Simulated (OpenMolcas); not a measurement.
Multiconfigurational calculation, with input and output: Ti²⁺

System: Ti²⁺, among 6 point charges of −1 e at 2.03 Å, trigonal prism (D3h), whose field is part of the energies.
Method: state-averaged CASSCF, active space 2 electrons in the shell 3d, basis ANO-RCC-VDZP, DKH2 scalar Hamiltonian, spin-orbit coupling by RASSI with atomic mean-field integrals (OpenMolcas).

### Key numbers

- outcome: converged
- energy of the lowest spin-free term: −855.21038 hartree
- energy of the lowest spin-orbit level: −855.21092 hartree
- largest spread among components of a term: 0.0 cm⁻¹
- hardware: 1 CPU thread, shared host
- wall time: 5.5 s

### Remarks

Without dynamic correlation the splittings between terms come out too large, often by 20 to 50 %. To bear in mind: point charges lack covalency, field too small at true ligand charges.

### Input file
```
&GATEWAY
Coord
1

Ti 0.0 0.0 0.0
Basis=ANO-RCC-VDZP
Group=NoSym
NoMove
AngMom=0.0 0.0 0.0
AMFI
XField
6 Angstrom 0
1.534383 0.000000 1.329124 -1.000000
-0.767191 1.328814 1.329124 -1.000000
-0.767191 -1.328814 1.329124 -1.000000
1.534383 0.000000 -1.329124 -1.000000
-0.767191 1.328814 -1.329124 -1.000000
-0.767191 -1.328814 -1.329124 -1.000000
&SEWARD
&RASSCF
FileOrb=start.orb
Symmetry=1
Spin=3
nActEl=2 0 0
Inactive=9
Ras2=5
CIRoot=10 10 1
SDav=10
CIMx=300
Iter=120 100
PrWF=0.3
OrbListing=Nothing
MaxOrb=0
>>> COPY $Project.JobIph JOB001
&RASSCF
FileOrb=start.orb
Symmetry=1
Spin=1
nActEl=2 0 0
Inactive=9
Ras2=5
CIRoot=15 15 1
SDav=15
CIMx=300
Iter=120 100
PrWF=0.3
OrbListing=Nothing
MaxOrb=0
>>> COPY $Project.JobIph JOB002
&RASSI
NrOfJobIphs=2 10 15
1 2 3 4 5 6 7 8 9 10
1 2 3 4 5 6 7 8 9 10 11 12 13 14 15
IphNames
JOB001
JOB002
EJob
SpinOrbit
DIPRint=1.0
SOCoupling=1000.0
Subsets=2
Property=9
'ANGMOM' 1 'ANGMOM' 2 'ANGMOM' 3 'MLTPL  1' 1 'MLTPL  1' 2 'MLTPL  1' 3
'AMFI' 1 'AMFI' 2 'AMFI' 3
SOProperty=3
'ANGMOM' 1 'ANGMOM' 2 'ANGMOM' 3
```

The file start.orb holds starting orbitals from an earlier step. A driver script formed the levels outside the program, from RASSI's spin-orbit matrix and the active-space energies, averaged over the components of each term or state.

Run as:
```bash
OMP_NUM_THREADS=1 MOLCAS_MEM=1689 MOLCAS_PROJECT=a pymolcas a.inp > a.log  # once for each step of the input, in one work folder
```

### The program's output (extracts)
```
--- SEWARD ---
Basis set label: TI.ANO-RCC...5S4P2D1F.

      Electronic valence basis set:
      ------------------
      Associated Effective Charge  22.000000 au
      Associated Actual Charge     22.000000 au
      Nuclear Model: Point charge

      Shell  nPrim  nBasis  Cartesian Spherical Contaminant
         s      21       5        X
         p      15       4        X
         d      10       2                 X
         f       6       1                 X
                  Relativistic Douglas-Kroll-Hess integrals:
                    - DKH order of Hamiltonian: 2
                    - DKH order of Properties : 0
                  Atomic mean-field integrals
--- RASSCF ---
Wave function specifications:
      -----------------------------

      Number of closed shell electrons          18
      Number of electrons in active shells       2
      Max number of holes in RAS1 space          0
      Max nr of electrons in RAS3 space          0
      Number of inactive orbitals                9
      Number of active orbitals                  5
      Number of secondary orbitals              20
      Spin quantum number                      1.0
      State symmetry                             1
Orbital specifications:
      -----------------------

      Symmetry species                           1
                                                 a
      Frozen orbitals                            0
      Inactive orbitals                          9
      Active orbitals                            5
      RAS1 orbitals                              0
      RAS2 orbitals                              5
      RAS3 orbitals                              0
      Secondary orbitals                        20
      Deleted orbitals                           0
      Number of basis functions                 34
      Number of CSFs                            10
      Number of root(s) required                10
      Iter CI   SX   CI       RASSCF       Energy    max ROT     max BLB   max BLB  Level Ln srch  Step   QN
          iter iter root      energy       change     param      element    value   shift minimum  type update
 Nr of preliminary CI iterations:   1
        1   1    8    0  -855.16032085    0.00E+00   7.17E-02    9  22 1 -6.16E-02*  0.55   0.00    SX    NO
        2   1    8    0  -855.17397914   -1.37E-02*  3.60E-02    7  20 1  3.02E-02*  0.60   0.00    SX    NO
        3   1    7    0  -855.17608724   -2.11E-03*  2.79E-02   12  15 1  5.73E-03*  0.59   0.00    SX    NO
        4   1    7    0  -855.17680827   -7.21E-04*  2.18E-02   12  15 1  4.46E-03*  0.59   0.00    SX    NO
        5   1    7    0  -855.17712429   -3.16E-04*  3.01E-02   12  15 1  3.48E-03*  0.59   2.50    LS   YES
        6   1    6    0  -855.17737028   -2.46E-04*  1.73E-02    7  20 1 -2.41E-03*  0.59   1.60    LS   YES
        7   1    7    0  -855.17741058   -4.03E-05*  1.02E-02    7  20 1 -4.00E-03*  0.58   1.05    QN   YES
        8   1    7    0  -855.17745466   -4.41E-05*  1.48E-02    7  20 1 -1.52E-03*  0.58   2.50    LS   YES
        9   1    6    0  -855.17748067   -2.60E-05* -3.32E-03    7  20 1  2.07E-03*  0.58   1.08    QN   YES
       10   1    6    0  -855.17748702   -6.35E-06* -3.22E-03    7  20 1  5.92E-04*  0.58   1.63    QN   YES
       11   1    5    0  -855.17748990   -2.89E-06*  9.30E-04   11  24 1  1.39E-04*  0.58   1.27    QN   YES
       12   1    5    0  -855.17749025   -3.45E-07* -9.57E-05    7  20 1 -9.98E-05   0.58   1.20    QN   YES
       13   1    4    0  -855.17749027   -2.41E-08*  1.74E-05    9  19 1 -2.81E-05   0.58   1.16    QN   YES
       14   1    3    0  -855.17749027   -1.21E-09   5.03E-06    9  19 1 -5.42E-06   0.58   1.16    QN   YES
      Convergence after 14 iterations
       15   1    3    0  -855.17749027   -6.55E-11   5.03E-06    7  14 1  1.28E-06   0.58   1.16    QN   YES
      Natural orbitals and occupation numbers for root  1
      sym 1:  -0.000000  -0.000000   1.000000   0.000000   1.000000
      Natural orbitals and occupation numbers for root  2
      sym 1:   1.000000   0.000000   1.000000   0.000000   0.000000
      Natural orbitals and occupation numbers for root  3
      sym 1:   0.500002   0.499998  -0.000000   0.500002   0.499998
::    RASSCF root number  1 Total energy:   -855.21038018
::    RASSCF root number  2 Total energy:   -855.21038018
::    RASSCF root number  3 Total energy:   -855.19328381
::    RASSCF root number  4 Total energy:   -855.19309323
::    RASSCF root number  5 Total energy:   -855.19079726
::    RASSCF root number  6 Total energy:   -855.18980735
::    RASSCF root number  7 Total energy:   -855.18980735
::    RASSCF root number  8 Total energy:   -855.13801045
::    RASSCF root number  9 Total energy:   -855.12967148
::    RASSCF root number 10 Total energy:   -855.12967145
--- RASSCF ---
Wave function specifications:
      -----------------------------

      Number of closed shell electrons          18
      Number of electrons in active shells       2
      Max number of holes in RAS1 space          0
      Max nr of electrons in RAS3 space          0
      Number of inactive orbitals                9
      Number of active orbitals                  5
      Number of secondary orbitals              20
      Spin quantum number                      0.0
      State symmetry                             1
Orbital specifications:
      -----------------------

      Symmetry species                           1
                                                 a
      Frozen orbitals                            0
      Inactive orbitals                          9
      Active orbitals                            5
      RAS1 orbitals                              0
      RAS2 orbitals                              5
      RAS3 orbitals                              0
      Secondary orbitals                        20
      Deleted orbitals                           0
      Number of basis functions                 34
      Number of CSFs                            15
      Number of root(s) required                15
      Iter CI   SX   CI       RASSCF       Energy    max ROT     max BLB   max BLB  Level Ln srch  Step   QN
          iter iter root      energy       change     param      element    value   shift minimum  type update
 Nr of preliminary CI iterations:   1
        1   1    7    0  -855.12154596    0.00E+00   1.38E-02   13  26 1 -6.59E-03*  0.57   0.00    SX    NO
        2   1    7    0  -855.12232879   -7.83E-04*  6.83E-03    7  20 1 -8.41E-03*  0.56   0.00    SX    NO
        3   1    7    0  -855.12247988   -1.51E-04*  5.69E-03    7  20 1 -2.70E-03*  0.56   0.00    SX    NO
        4   1    6    0  -855.12252487   -4.50E-05*  4.53E-03    7  20 1 -1.43E-03*  0.56   0.00    SX    NO
        5   1    6    0  -855.12254311   -1.82E-05*  6.66E-03    7  20 1 -7.13E-04*  0.56   2.50    LS   YES
        6   1    5    0  -855.12255746   -1.43E-05*  5.66E-03   12  15 1  4.51E-04*  0.55   1.46    QN   YES
        7   1    5    0  -855.12256298   -5.52E-06* -4.34E-03    7  20 1  4.37E-04*  0.55   1.63    QN   YES
        8   1    5    0  -855.12256554   -2.56E-06*  1.03E-03    7  20 1  2.04E-04*  0.55   1.32    QN   YES
        9   1    5    0  -855.12256602   -4.72E-07* -2.95E-04   11  17 1  4.41E-05   0.55   1.30    QN   YES
       10   1    4    0  -855.12256610   -8.16E-08*  1.66E-04    9  22 1 -2.97E-05   0.55   1.37    QN   YES
       11   1    4    0  -855.12256612   -1.88E-08* -4.74E-05    7  17 1  1.86E-05   0.55   1.32    QN   YES
       12   1    4    0  -855.12256612   -2.88E-09   1.40E-05    7  17 1  6.03E-06   0.55   1.18    QN   YES
      Convergence after 12 iterations
       13   1    4    0  -855.12256612   -1.78E-10   1.40E-05   12  16 1  1.04E-06   0.55   1.18    QN   YES
      Natural orbitals and occupation numbers for root  1
      sym 1:   0.600899   0.042023   0.714156   0.042023   0.600899
      Natural orbitals and occupation numbers for root  2
      sym 1:   0.036187   0.000004   0.965669   0.036187   0.961952
      Natural orbitals and occupation numbers for root  3
      sym 1:   1.221295   0.036187   0.594886   0.036187   0.111445
::    RASSCF root number  1 Total energy:   -855.16676380
::    RASSCF root number  2 Total energy:   -855.15332616
::    RASSCF root number  3 Total energy:   -855.15332615
::    RASSCF root number  4 Total energy:   -855.14926007
::    RASSCF root number  5 Total energy:   -855.14926006
::    RASSCF root number  6 Total energy:   -855.14556111
::    RASSCF root number  7 Total energy:   -855.14556110
::    RASSCF root number  8 Total energy:   -855.11955944
::    RASSCF root number  9 Total energy:   -855.11860016
::    RASSCF root number 10 Total energy:   -855.11595927
::    RASSCF root number 11 Total energy:   -855.11236427
::    RASSCF root number 12 Total energy:   -855.11236424
::    RASSCF root number 13 Total energy:   -855.09526383
::    RASSCF root number 14 Total energy:   -855.09526383
::    RASSCF root number 15 Total energy:   -855.00605828
--- RASSI ---
SPIN-FREE ENERGIES:
  (Shifted by EMIN (a.u.) =       -855.2103801815)

 SF State       Relative EMIN(au)   Rel lowest level(eV)    D:o, cm**(-1)      L_eff

     1             0.0000000000        0.0000000000              0.0000         2.9
     2             0.0000000000        0.0000000000              0.0000         2.9
     3             0.0170963676        0.4652158625           3752.2190         2.9
     4             0.0172869527        0.4704019459           3794.0476         2.9
     5             0.0195829233        0.5328784893           4297.9549         2.5
     6             0.0205728274        0.5598151533           4515.2137         2.9
     7             0.0205728313        0.5598152589           4515.2146         2.9
    11             0.0436163834        1.1868622549           9572.6897         2.0
    12             0.0570540227        1.5525190474          12521.9106         2.7
    13             0.0570540289        1.5525192165          12521.9120         2.7
    14             0.0611201141        1.6631630309          13414.3145         3.8
    15             0.0611201174        1.6631631225          13414.3152         3.8
    16             0.0648190763        1.7638169222          14226.1429         1.9
    17             0.0648190777        1.7638169597          14226.1432         1.9
     8             0.0723697315        1.9692807155          15883.3201         1.7
     9             0.0807087030        2.1961956908          17713.5128         1.0
    10             0.0807087290        2.1961963987          17713.5185         1.0
    18             0.0908207375        2.4713581679          19932.8479         3.9
    19             0.0917800239        2.4974616808          20143.3869         3.9
    20             0.0944209082        2.5693238018          20722.9940         3.7
    21             0.0980159133        2.6671488757          21512.0064         3.9
    22             0.0980159433        2.6671496912          21512.0130         3.9
    23             0.1151163502        3.1324754697          25265.1185         3.5
    24             0.1151163502        3.1324754697          25265.1185         3.5
    25             0.2043218977        5.5598820762          44843.4732         0.7
     Dipole printing threshold changed to   1.00000000E+00

++ Dipole transition strengths (spin-free states):
   -----------------------------------------------
     for osc. strength at least  1.00000000E+00

  ( Max oscillator strength is only    1.2253571810306356E-004 )
--
Eigenvalues of complex Hamiltonian:
   -----------------------------------
  (Shifted by EMIN (a.u.) =       -855.2103801815)

 SO State       Relative EMIN(au)   Rel lowest level(eV)    D:o, cm**(-1)     J-value

     1            -0.0005389662        0.0000000001              0.0000         2.4
     2            -0.0005389662        0.0000000000              0.0000         2.4
     3            -0.0000370341        0.0136582685            110.1614         2.6
     4            -0.0000370341        0.0136582685            110.1614         2.6
     5             0.0004987362        0.0282373217            227.7494         2.5
     6             0.0004988677        0.0282409005            227.7782         2.5
     7             0.0163768353        0.4603024083           3712.5893         1.6
     8             0.0163768353        0.4603024081           3712.5893         1.6
     9             0.0171095587        0.4802408276           3873.4035         1.8
    10             0.0172999768        0.4854223692           3915.1954         1.8
    11             0.0180039825        0.5045793394           4069.7068         1.5
    12             0.0180039825        0.5045793397           4069.7068         1.5
    13             0.0190062510        0.5318524546           4289.6793         1.9
    14             0.0193128343        0.5401950123           4356.9666         2.2
    15             0.0193128351        0.5401950341           4356.9668         2.2
    16             0.0203294412        0.5678582949           4580.0860         2.9
    17             0.0208326976        0.5815525989           4690.5380         3.0
    18             0.0208326976        0.5815525990           4690.5380         3.0
    19             0.0208490695        0.5819981024           4694.1313         3.5
    20             0.0208490726        0.5819981863           4694.1319         3.5
    21             0.0208573722        0.5822240288           4695.9535         3.6
    22             0.0436482005        1.2023940612           9697.9621         2.0
    23             0.0570484633        1.5670337872          12638.9799         1.8
    24             0.0570484695        1.5670339558          12638.9812         1.8
    25             0.0611249854        1.6779616062          13533.6731         1.6
    26             0.0611249888        1.6779616973          13533.6738         1.6
    27             0.0647630339        1.7769579482          14332.1324         1.7
    28             0.0647630353        1.7769579858          14332.1327         1.7
    29             0.0723569175        1.9835980481          15998.7972         2.1
    30             0.0724129489        1.9851227392          16011.0947         1.9
    31             0.0724129489        1.9851227406          16011.0947         1.9
    32             0.0804371471        2.2034722968          17772.2026         1.0
    33             0.0804453821        2.2036963822          17774.0100         1.1
    34             0.0807344776        2.2115630705          17837.4591         1.3
    35             0.0807345035        2.2115637768          17837.4648         1.3
    36             0.0809951340        2.2186558944          17894.6666         1.0
    37             0.0809951340        2.2186558944          17894.6666         1.0
    38             0.0908238027        2.4861075947          20051.8100         2.8
    39             0.0917830537        2.5122101445          20262.3413         2.8
    40             0.0944292272        2.5842161935          20843.1093         3.7
    41             0.0980208198        2.6819484063          21631.3727         3.7
Weights of the five most important spin-orbit-free states for each spin-orbit state.

 SO State  Total energy (au)           Spin-free states, spin, and weights
 -------------------------------------------------------------------------------------------------------
    1        -0.000539       1 1.0  0.4995    2 1.0  0.4995    6 1.0  0.0009   16 0.0  0.0001   22 0.0  0.0000
    2        -0.000539       2 1.0  0.4995    1 1.0  0.4995    7 1.0  0.0009   17 0.0  0.0001   21 0.0  0.0000
    3        -0.000037       2 1.0  0.7407    1 1.0  0.2575    6 1.0  0.0004    7 1.0  0.0004    3 1.0  0.0004
    4        -0.000037       1 1.0  0.7407    2 1.0  0.2575    7 1.0  0.0004    6 1.0  0.0004    3 1.0  0.0004
    5         0.000499       1 1.0  0.4996    2 1.0  0.4996    3 1.0  0.0008   19 0.0  0.0000    7 1.0  0.0000
    6         0.000499       2 1.0  0.4996    1 1.0  0.4996    4 1.0  0.0008   18 0.0  0.0000    6 1.0  0.0000
    7         0.016377       3 1.0  0.5581    4 1.0  0.4408    2 1.0  0.0009   13 0.0  0.0002   23 0.0  0.0000
    8         0.016377       3 1.0  0.5581    4 1.0  0.4408    1 1.0  0.0009   12 0.0  0.0002   24 0.0  0.0000
    9         0.017110       3 1.0  0.9992    2 1.0  0.0004    1 1.0  0.0004   19 0.0  0.0000    5 1.0  0.0000
   10         0.017300       4 1.0  0.9992    1 1.0  0.0004    2 1.0  0.0004   18 0.0  0.0000    5 1.0  0.0000
   11         0.018004       4 1.0  0.5585    3 1.0  0.4413   14 0.0  0.0001   13 0.0  0.0000    2 1.0  0.0000
   12         0.018004       4 1.0  0.5585    3 1.0  0.4413   15 0.0  0.0001   12 0.0  0.0000    1 1.0  0.0000
```

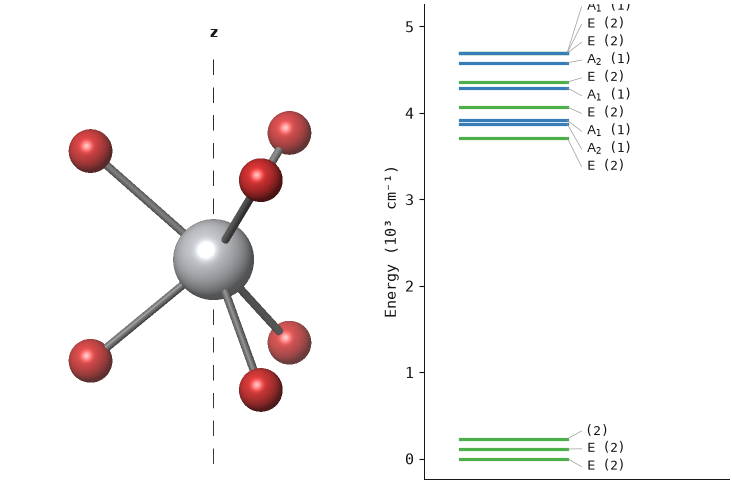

**Figure 1.** Ti²⁺ (3d²) among 6 point charges of −1 e at 2.03 Å, arranged as: trigonal prism (D3h), with its levels. Labels give the representation in O, Td, D4 or D3 as the site allows (double group for half-integer spin) where it could be assigned and, in brackets, the degeneracy; spin-free states, where drawn, share the zero of the spin-orbit levels. The ground level is E, doubly degenerate, 100 % from states of spin multiplicity 3. Its principal g values are all close to zero. The next level lies at 110 cm⁻¹ (E).
